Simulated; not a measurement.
**SnO2: deformation potentials from strained cells**

Wanted: volume and shear deformation potentials of SnO2, with elastic constants from the same runs. The cell was relaxed beforehand at this level; its volume lies 0.1 % over that of the starting entry.

Program: an electronic-structure code. Level of theory: DFT PBEsol, scalar-relativistic, plane waves, PAW; PAW set soft_1. Results are calculated unless marked as measured.

## Step 1: The structure

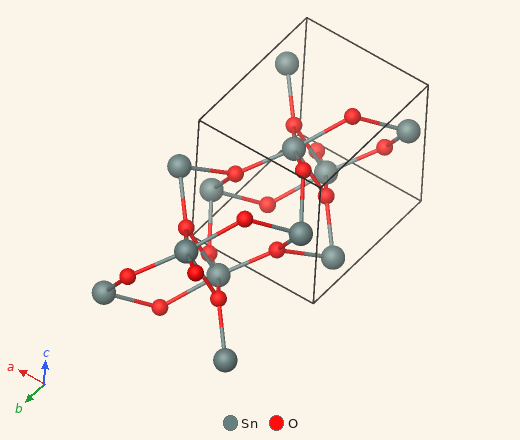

Start, viewed from a free direction; tin teal, oxygen red. 1×2×1 cells are drawn. Some periodic images of atoms are drawn too.

## Step 2: Tight relaxation

The runs that follow take small differences, which need a base closer to rest than an ordinary relaxation gives.

input.yaml reads:

```yaml
crystal:
  lattice:
    - [4.7421412678, 0.0, 0.0]
    - [0.0, 5.7499845639, 0.0]
    - [0.0, 0.0, 5.2479602577]
  atoms:
    - { symbol: Sn, position: [0.5, 0.6663708852, 0.75] }
    - { symbol: Sn, position: [0.0, 0.8336291148, 0.25] }
    - { symbol: Sn, position: [0.5, 0.3336291148, 0.25] }
    - { symbol: Sn, position: [0.0, 0.1663708852, 0.75] }
    - { symbol: O, position: [0.7308760795, 0.6055669074, 0.0777490402] }
    - { symbol: O, position: [0.2308760795, 0.8944330926, 0.9222509598] }
    - { symbol: O, position: [0.7691239205, 0.8944330926, 0.5777490402] }
    - { symbol: O, position: [0.2691239205, 0.6055669074, 0.4222509598] }
    - { symbol: O, position: [0.7308760795, 0.3944330926, 0.5777490402] }
    - { symbol: O, position: [0.2308760795, 0.1055669074, 0.4222509598] }
    - { symbol: O, position: [0.7691239205, 0.1055669074, 0.0777490402] }
    - { symbol: O, position: [0.2691239205, 0.3944330926, 0.9222509598] }
kpoints:
  mp_grid: { grid: [6, 4, 4] }
hamiltonian:
  xc: pbesol
  pseudopotentials: { kind: paw, paw: { folder: soft_1 }, xc_functional: pbe }
scf:
  occupations: { method: fixed }
output:
  forces: true
  stress: true
  eigenvalues: true
basis:
  ecutwfc: 600.0
relax:
  adjacent_minimum: "off"
  f_tol: 0.001
  max_steps: 60
  cell: { stress_tol: 0.01 }
```

Run with:

```
dft run input.yaml --threads 4 --pin off --max-ram 16384MiB --backend cpu --events-out ev --progress --plain --runs-dir out
```

Numbers of over 12 decimals in the logs are rounded to 6 here.

Output:

```text
Engine: dft, aarch64-unknown-linux-gnu
Pseudopotentials: kind: paw
Pseudopotential: Sn, paw, valence charge 14, recommended cutoff 420 eV (normal), soft_1/Sn.paw
Pseudopotential: O, paw, valence charge 6, recommended cutoff 420 eV (normal), soft_1/O.paw
Functional definition: PBEsol
  exchange = pbesol_x
  correlation = pbesol_c
Crystal: 12 atoms, lattice volume = 143.097 Å³
[...]
- { symbol: O, position: [0.730864, 0.605568, 0.077719] }
    - { symbol: O, position: [0.230864, 0.894432, 0.922281] }
    - { symbol: O, position: [0.769136, 0.894432, 0.577719] }
    - { symbol: O, position: [0.269136, 0.605568, 0.422281] }
    - { symbol: O, position: [0.730864, 0.394432, 0.577719] }
    - { symbol: O, position: [0.230864, 0.105568, 0.422281] }
    - { symbol: O, position: [0.769136, 0.105568, 0.077719] }
    - { symbol: O, position: [0.269136, 0.394432, 0.922281] }
[key lines of the parts left out:]
SCF converged after 5 iterations
Free energy (F): -28286.332964 eV
Fermi energy:    9.116999 eV
P = ⅓ Tr σ = -0.0032 GPa (-0.032 kbar)
```

Elapsed: 36 s, on 4 threads of Arm Neoverse V1, shared host; peak memory 1 GiB.

Little changed from the start: no atom moved by 0.005 Å and no cell edge by 0.1 %.

A gap read on the k-mesh alone can miss the band edges.

This step gave:

| Quantity | Value |
| --- | --- |
| free energy | -28286.3330 eV |
| pressure | -0.003230 GPa |
| energy per atom | -2357.1944 eV |
| volume per atom | 11.92 Å³/atom |
| VBM k | 0, 0, 0 |
| CBM k | 0, 0, 0 |
| gap on the ground-state mesh | 1.264 eV |
| direct gap on the ground-state mesh | 1.264 eV |

## Step 3: Effective masses

The curvature is taken from levels at small steps around each extremum, in 13 directions and at two step lengths.

input.yaml reads:

```yaml
crystal:
  lattice:
    - [4.7425310751, 0.0, 0.0]
    - [0.0, 5.7500139114, 0.0]
    - [0.0, 0.0, 5.2474475284]
  atoms:
    - { symbol: Sn, position: [0.5, 0.6664279373, 0.75] }
    - { symbol: Sn, position: [0.0, 0.8335720627, 0.25] }
    - { symbol: Sn, position: [0.5, 0.3335720627, 0.25] }
    - { symbol: Sn, position: [0.0, 0.1664279373, 0.75] }
    - { symbol: O, position: [0.7308642067, 0.6055684364, 0.0777189199] }
    - { symbol: O, position: [0.2308642067, 0.8944315636, 0.9222810801] }
    - { symbol: O, position: [0.7691357933, 0.8944315636, 0.5777189199] }
    - { symbol: O, position: [0.2691357933, 0.6055684364, 0.4222810801] }
    - { symbol: O, position: [0.7308642067, 0.3944315636, 0.5777189199] }
    - { symbol: O, position: [0.2308642067, 0.1055684364, 0.4222810801] }
    - { symbol: O, position: [0.7691357933, 0.1055684364, 0.0777189199] }
    - { symbol: O, position: [0.2691357933, 0.3944315636, 0.9222810801] }
kpoints:
  mp_grid: { grid: [6, 4, 4] }
hamiltonian:
  xc: pbesol
  pseudopotentials: { kind: paw, paw: { folder: soft_1 }, xc_functional: pbe }
scf:
  occupations: { method: gaussian, width: 0.01 }
  n_extra_bands: 18
output:
  eigenvalues: true
  eigenstates:
    kpoints:
      - [0.0, 0.0, 0.0]
      - [0.006038378, 0.0, 0.0]
      - [0.0, 0.007321145, 0.0]
      - [0.0, 0.0, 0.006681258]
      - [0.004269778, 0.005176831, 0.0]
      - [0.004269778, -0.005176831, 0.0]
      - [0.004269778, 0.0, 0.004724363]
      - [0.004269778, 0.0, -0.004724363]
      [... 151 more points cut here ...]
basis:
  ecutwfc: 600.0
checkpoint:
  read: start.run
  write: ck
  compress: false
  write_wavefunctions: false
  write_every: 100000
```

Output:

```text
Warning: checkpoint.read: basis.xc_grid differs: saved 2, current 1 (points along each axis for each point of the dense box; where the key is left out runs that use forces, runs that use the stress, dielectric runs by a finite field, finite-displacement phonons, runs of phonons.displacement_patterns under a GGA or a meta-GGA, phonons by method: dfpt, dielectric runs by the response, runs on support functions, runs on [...]
[...]
--- Band table (eV; the first three rows and the last of 36) ---
  k-point 0: bands = [... 48 lower, 8.5420, 8.9601, 9.0082, 9.1170, 10.3810, 15.1922, 15.2551, 15.7888, ... 14 higher]
  k-point 1: bands = [... 48 lower, 8.5529, 8.9557, 8.9866, 9.0110, 11.6481, 14.8171, 15.1712, 15.6445, ... 14 higher]
  k-point 2: bands = [... 48 lower, 8.8873, 8.8873, 8.9520, 8.9520, 13.4684, 13.4684, 15.2004, 15.2004, ... 14 higher]
  k-point 35: bands = [... 48 lower, 8.7632, 8.7632, 8.7632, 8.7632, 14.4468, 14.4468, 14.4468, 14.4468, ... 14 higher]
[key lines of the parts left out:]
SCF converged after 2 iterations
Free energy (F): -28286.332992 eV
Fermi energy:    9.748987 eV
```

It took 38 s on 4 threads; peak memory 1.6 GiB.

Numbers from this step:

- gap: 1.254 eV
- least direct gap at the extrema: 1.264 eV

Principal masses from central differences at 0.008 and 0.03 1/Å; none where several bands meet, where no mass tensor could be fitted or where the gap at the point is too small for a parabola. Band extrema:

```tsv
band	point	k1	k2	k3	valleys in the zone	degeneracy	E - E_VBM (eV)	direct gap there (eV)	m1 (m_e)	m2 (m_e)	m3 (m_e)	DOS mass of one valley (m_e)	conductivity mass (m_e)	non-parabolicity (1/eV)
conduction	Γ	0	0	0	1	1	1.254	1.264	0.172	0.173	0.174	0.173	0.173	-
valence	Γ-X 0.78	0.3891	0	0	2	1	0	3.656	1.32	1.83	15.9	3.37	2.2	-
valence	Γ	0	0	0	1	1	-0.0096	1.264	0.936	1.25	6.69	1.99	1.49	-
```

The refined gap is 1.254 eV, 10 meV under the value on the ground-state mesh, which misses an extremum.

## Step 4: Strained cell: uniform, +0.5 %

Uniform scaling of the cell gives the volume potentials and the stiffness against it.

The cell differs from the one that the last finished run ended in (a 4.743 → 4.766 Å, b 5.750 → 5.779 Å, c 5.247 → 5.274 Å).

input.yaml reads:

```yaml
crystal:
  lattice:
    - [4.7662437305, 0.0, 0.0]
    - [0.0, 5.778763981, 0.0]
    - [0.0, 0.0, 5.273684766]
  atoms:
    - { symbol: Sn, position: [0.5, 0.6664279373, 0.75] }
    - { symbol: Sn, position: [0.0, 0.8335720627, 0.25] }
    - { symbol: Sn, position: [0.5, 0.3335720627, 0.25] }
    - { symbol: Sn, position: [0.0, 0.1664279373, 0.75] }
    - { symbol: O, position: [0.7308642067, 0.6055684364, 0.0777189199] }
    - { symbol: O, position: [0.2308642067, 0.8944315636, 0.9222810801] }
    - { symbol: O, position: [0.7691357933, 0.8944315636, 0.5777189199] }
    - { symbol: O, position: [0.2691357933, 0.6055684364, 0.4222810801] }
    - { symbol: O, position: [0.7308642067, 0.3944315636, 0.5777189199] }
    - { symbol: O, position: [0.2308642067, 0.1055684364, 0.4222810801] }
    - { symbol: O, position: [0.7691357933, 0.1055684364, 0.0777189199] }
    - { symbol: O, position: [0.2691357933, 0.3944315636, 0.9222810801] }
kpoints:
  mp_grid: { grid: [4, 4, 4] }
hamiltonian:
  xc: pbesol
  pseudopotentials: { kind: paw, paw: { folder: soft_1 }, xc_functional: pbe }
scf:
  occupations: { method: gaussian, width: 0.01 }
  n_extra_bands: 11
output:
  forces: true
  stress: true
  eigenvalues: true
  eigenstates: { kpoints: [[0.0, 0.0, 0.0], [-0.389132724, 0.0, 0.0]] }
  write_potential: true
  volumetric_format: npy
basis:
  ecutwfc: 600.0
relax:
  adjacent_minimum: "off"
  f_tol: 0.002
  max_steps: 30
```

Output:

```text
[...]
- { symbol: O, position: [0.729750, 0.606890, 0.078230] }
    - { symbol: O, position: [0.229750, 0.893110, 0.921770] }
    - { symbol: O, position: [0.770250, 0.893110, 0.578230] }
    - { symbol: O, position: [0.270250, 0.606890, 0.421770] }
    - { symbol: O, position: [0.729750, 0.393110, 0.578230] }
    - { symbol: O, position: [0.229750, 0.106890, 0.421770] }
    - { symbol: O, position: [0.770250, 0.106890, 0.078230] }
    - { symbol: O, position: [0.270250, 0.393110, 0.921770] }
[key lines of the parts left out:]
SCF converged after 4 iterations
Free energy (F): -28286.313427 eV
Fermi energy:    9.443955 eV
P = ⅓ Tr σ = -2.6662 GPa (-26.662 kbar)
```

It took 35 s on 4 threads; peak memory 0.94 GiB; 2.3 min of CPU time.

Relaxation path:

```tsv
step	energy less that of the first step (eV)	largest force component (eV/Å)
1	0.0000	0.0424
2	-0.0017	0.0246
3	-0.0018	0.0075
4	-0.0018	0.0037
5	-0.0018	0.0001
```

Forces are held to the 8 operations that the run works with; a distortion that breaks them can't arise in this run.

Final coordinates:

```xyz
12
Lattice="4.7662 0.0000 0.0000 0.0000 5.7788 0.0000 0.0000 0.0000 5.2737" Properties=species:S:1:pos:R:3 pbc="T T T"
Sn    2.3831    3.8455    3.9553
Sn    0.0000    4.8227    1.3184
Sn    2.3831    1.9333    1.3184
Sn    0.0000    0.9561    3.9553
O     3.4782    3.5071    0.4126
O     1.0950    5.1611    4.8611
O     3.6712    5.1611    3.0494
O     1.2881    3.5071    2.2243
O     3.4782    2.2717    3.0494
O     1.0950    0.6177    2.2243
O     3.6712    0.6177    0.4126
O     1.2881    2.2717    4.8611
```

From the run's Fermi level; bands 1 to 52 are filled. Levels at the listed points:

```tsv
k1	k2	k3	band 50 (eV)	band 51 (eV)	band 52 (eV)	band 53 (eV)	band 54 (eV)	band 55 (eV)
0	0	0	-0.6891	-0.6616	-0.5573	0.5573	5.359	5.454
-0.3891	0	0	-0.7305	-0.6719	-0.5351	2.975	4.307	4.439
```

The pressure is -2.67 GPa.

## Step 5: Strained cell: uniform, -0.5 %

The opposite sign, so that central differences cancel the even orders.

The cell differs from the one that the last finished run ended in (a 4.766 → 4.719 Å, b 5.779 → 5.721 Å, c 5.274 → 5.221 Å).

input.yaml: that of step 4 with these lines changed.

```diff
@@ -2,5 +2,5 @@
   lattice:
-    - [4.7662437305, 0.0, 0.0]
-    - [0.0, 5.778763981, 0.0]
-    - [0.0, 0.0, 5.273684766]
+    - [4.7188184197, 0.0, 0.0]
+    - [0.0, 5.7212638419, 0.0]
+    - [0.0, 0.0, 5.2212102908]
   atoms:
```

Output:

```text
[...]
Crystal: 12 atoms, lattice volume = 140.960 Å³
Basis set: ecut = 600 eV, 4705 PW (Γ), exchange–correlation on 80×96×90 points (8 copies of the dense FFT grid, shifted against one another)
Bands: 63, of which v1, the nominal top of the filled ones, is band 52 counted from 1 (51 counted from 0)
Symmetry: 8 space group operations
[...]
- { symbol: O, position: [0.731996, 0.604189, 0.077146] }
    - { symbol: O, position: [0.231996, 0.895811, 0.922854] }
    - { symbol: O, position: [0.768004, 0.895811, 0.577146] }
    - { symbol: O, position: [0.268004, 0.604189, 0.422854] }
    - { symbol: O, position: [0.731996, 0.395811, 0.577146] }
    - { symbol: O, position: [0.231996, 0.104189, 0.422854] }
    - { symbol: O, position: [0.768004, 0.104189, 0.077146] }
    - { symbol: O, position: [0.268004, 0.395811, 0.922854] }
[key lines of the parts left out:]
SCF converged after 5 iterations
Free energy (F): -28286.313148 eV
Fermi energy:    10.060455 eV
P = ⅓ Tr σ = 2.8316 GPa (28.316 kbar)
```

Wall time 37 s (4 threads); peak memory 0.94 GiB; 2.4 min of CPU time.

Step by step:

```tsv
step	energy less that of the first step (eV)	largest force component (eV/Å)
1	0.0000	0.0443
2	-0.0018	0.0239
3	-0.0019	0.0069
4	-0.0019	0.0075
5	-0.0019	0.0001
```

The run keeps the 8 symmetry operations that it works with, so distortions that break them were not tested.

The relaxed structure:

```
Sn O
1.0
     4.71882    0.00000    0.00000
     0.00000    5.72126    0.00000
     0.00000    0.00000    5.22121
Sn O
4 8
Direct
  0.50000 0.66741 0.75000
  0.00000 0.83259 0.25000
  0.50000 0.33259 0.25000
  0.00000 0.16741 0.75000
  0.73200 0.60419 0.07715
  0.23200 0.89581 0.92285
  0.76800 0.89581 0.57715
  0.26800 0.60419 0.42285
  0.73200 0.39581 0.57715
  0.23200 0.10419 0.42285
  0.76800 0.10419 0.07715
  0.26800 0.39581 0.92285
```

From the run's Fermi level; bands 1 to 52 are filled. Levels at the listed points:

```tsv
k1	k2	k3	band 50 (eV)	band 51 (eV)	band 52 (eV)	band 53 (eV)	band 54 (eV)	band 55 (eV)
0	0	0	-0.8903	-0.8201	-0.7075	0.7075	5.527	5.558
-0.3891	0	0	-0.891	-0.8443	-0.7115	3.092	4.435	4.539
```

The pressure is 2.83 GPa.

From the first step to the last the energy fell by 0.002 eV, and the largest move was 0.010 Å (O12 and 7 other atoms alike).

## Step 6: Strained cell: along x, +0.5 %

A stretch along x gives the potentials and stresses for that axis.

The cell differs from the one that the last finished run ended in (a 4.719 → 4.766 Å, b 5.721 → 5.750 Å, c 5.221 → 5.247 Å).

input.yaml: that of step 5 with these lines changed.

```diff
@@ -2,5 +2,5 @@
   lattice:
-    - [4.7188184197, 0.0, 0.0]
-    - [0.0, 5.7212638419, 0.0]
-    - [0.0, 0.0, 5.2212102908]
+    - [4.7662437305, 0.0, 0.0]
+    - [0.0, 5.7500139114, 0.0]
+    - [0.0, 0.0, 5.2474475284]
   atoms:
```

Output:

```text
[...]
Crystal: 12 atoms, lattice volume = 143.811 Å³
Basis set: ecut = 600 eV, 4841 PW (Γ), exchange–correlation on 80×96×90 points (8 copies of the dense FFT grid, shifted against one another)
Bands: 63, of which v1, the nominal top of the filled ones, is band 52 counted from 1 (51 counted from 0)
Symmetry: 8 space group operations
[...]
- { symbol: O, position: [0.730286, 0.605703, 0.077804] }
    - { symbol: O, position: [0.230286, 0.894297, 0.922196] }
    - { symbol: O, position: [0.769714, 0.894297, 0.577804] }
    - { symbol: O, position: [0.269714, 0.605703, 0.422196] }
    - { symbol: O, position: [0.730286, 0.394297, 0.577804] }
    - { symbol: O, position: [0.230286, 0.105703, 0.422196] }
    - { symbol: O, position: [0.769714, 0.105703, 0.077804] }
    - { symbol: O, position: [0.269714, 0.394297, 0.922196] }
[key lines of the parts left out:]
SCF converged after 5 iterations
Free energy (F): -28286.328856 eV
Fermi energy:    9.649259 eV
P = ⅓ Tr σ = -0.9250 GPa (-9.250 kbar)
```

Run time: 37 s. Hardware: 4 threads; peak memory 0.95 GiB.

No atom moved by 0.005 Å in the relaxation.

From the run's Fermi level; bands 1 to 52 are filled. Levels at the listed points:

```tsv
k1	k2	k3	band 50 (eV)	band 51 (eV)	band 52 (eV)	band 53 (eV)	band 54 (eV)	band 55 (eV)
0	0	0	-0.7505	-0.7306	-0.6048	0.6048	5.399	5.481
-0.3891	0	0	-0.7877	-0.7292	-0.599	3.009	4.335	4.474
```

## Step 7: Strained cell: along x, -0.5 %

The same strain reversed: the difference of the two runs gives the linear term.

The cell differs from the one that the last finished run ended in (a 4.766 → 4.719 Å).

input.yaml: that of step 6 with these lines changed.

```diff
@@ -2,3 +2,3 @@
   lattice:
-    - [4.7662437305, 0.0, 0.0]
+    - [4.7188184197, 0.0, 0.0]
     - [0.0, 5.7500139114, 0.0]
```

Output:

```text
[...]
Crystal: 12 atoms, lattice volume = 142.380 Å³
Basis set: ecut = 600 eV, 4769 PW (Γ), exchange–correlation on 80×96×90 points (8 copies of the dense FFT grid, shifted against one another)
Bands: 63, of which v1, the nominal top of the filled ones, is band 52 counted from 1 (51 counted from 0)
Symmetry: 8 space group operations
[...]
- { symbol: O, position: [0.731427, 0.605468, 0.077652] }
    - { symbol: O, position: [0.231427, 0.894532, 0.922348] }
    - { symbol: O, position: [0.768573, 0.894532, 0.577652] }
    - { symbol: O, position: [0.268573, 0.605468, 0.422348] }
    - { symbol: O, position: [0.731427, 0.394532, 0.577652] }
    - { symbol: O, position: [0.231427, 0.105468, 0.422348] }
    - { symbol: O, position: [0.768573, 0.105468, 0.077652] }
    - { symbol: O, position: [0.268573, 0.394532, 0.922348] }
[key lines of the parts left out:]
SCF converged after 2 iterations
Free energy (F): -28286.328886 eV
Fermi energy:    9.849941 eV
P = ⅓ Tr σ = 0.9261 GPa (9.261 kbar)
```

Elapsed: 41 s, on 4 threads; peak memory 0.95 GiB.

Hardly anything moved in the relaxation; the energy changed by under 0.2 meV an atom.

From the run's Fermi level; bands 1 to 52 are filled. Levels at the listed points:

```tsv
k1	k2	k3	band 50 (eV)	band 51 (eV)	band 52 (eV)	band 53 (eV)	band 54 (eV)	band 55 (eV)
0	0	0	-0.8271	-0.7505	-0.659	0.659	5.488	5.531
-0.3891	0	0	-0.8325	-0.785	-0.6452	3.058	4.405	4.506
```

## Step 8: Strained cell: along y, +0.5 %

A stretch along y gives the potentials and stresses for that axis.

The cell differs from the one that the last finished run ended in (a 4.719 → 4.743 Å, b 5.750 → 5.779 Å).

input.yaml: that of step 7 with these lines changed.

```diff
@@ -2,4 +2,4 @@
   lattice:
-    - [4.7188184197, 0.0, 0.0]
-    - [0.0, 5.7500139114, 0.0]
+    - [4.7425310751, 0.0, 0.0]
+    - [0.0, 5.778763981, 0.0]
     - [0.0, 0.0, 5.2474475284]
```

Output:

```text
[...]
Crystal: 12 atoms, lattice volume = 143.811 Å³
Basis set: ecut = 600 eV, 4841 PW (Γ), exchange–correlation on 80×96×90 points (8 copies of the dense FFT grid, shifted against one another)
Bands: 63, of which v1, the nominal top of the filled ones, is band 52 counted from 1 (51 counted from 0)
Symmetry: 8 space group operations
[...]
- { symbol: O, position: [0.730694, 0.606126, 0.078133] }
    - { symbol: O, position: [0.230694, 0.893874, 0.921867] }
    - { symbol: O, position: [0.769306, 0.893874, 0.578133] }
    - { symbol: O, position: [0.269306, 0.606126, 0.421867] }
    - { symbol: O, position: [0.730694, 0.393874, 0.578133] }
    - { symbol: O, position: [0.230694, 0.106126, 0.421867] }
    - { symbol: O, position: [0.769306, 0.106126, 0.078133] }
    - { symbol: O, position: [0.269306, 0.393874, 0.921867] }
[key lines of the parts left out:]
SCF converged after 5 iterations
Free energy (F): -28286.328673 eV
Fermi energy:    9.646914 eV
P = ⅓ Tr σ = -0.8832 GPa (-8.832 kbar)
```

It took 31 s on 4 threads; peak memory 0.94 GiB; 2 min of CPU time.

From the run's Fermi level; bands 1 to 52 are filled. Levels at the listed points:

```tsv
k1	k2	k3	band 50 (eV)	band 51 (eV)	band 52 (eV)	band 53 (eV)	band 54 (eV)	band 55 (eV)
0	0	0	-0.771	-0.7046	-0.6094	0.6094	5.43	5.472
-0.3891	0	0	-0.7896	-0.731	-0.5974	3.016	4.355	4.474
```

(Part 1 of 2 ends here.)

[Launcher and loader lines and one remark on files are left out of these logs.]

[Logs are printed without paths, hosts, clocks, repeated set-up lines and the standing remarks that a program may print on its own settings, such as how far it seeks lower states.]

[Hosts, paths, dates, database ids (printed as entryN), source tags and the programs' standing remarks are cut or masked in the printed files.]
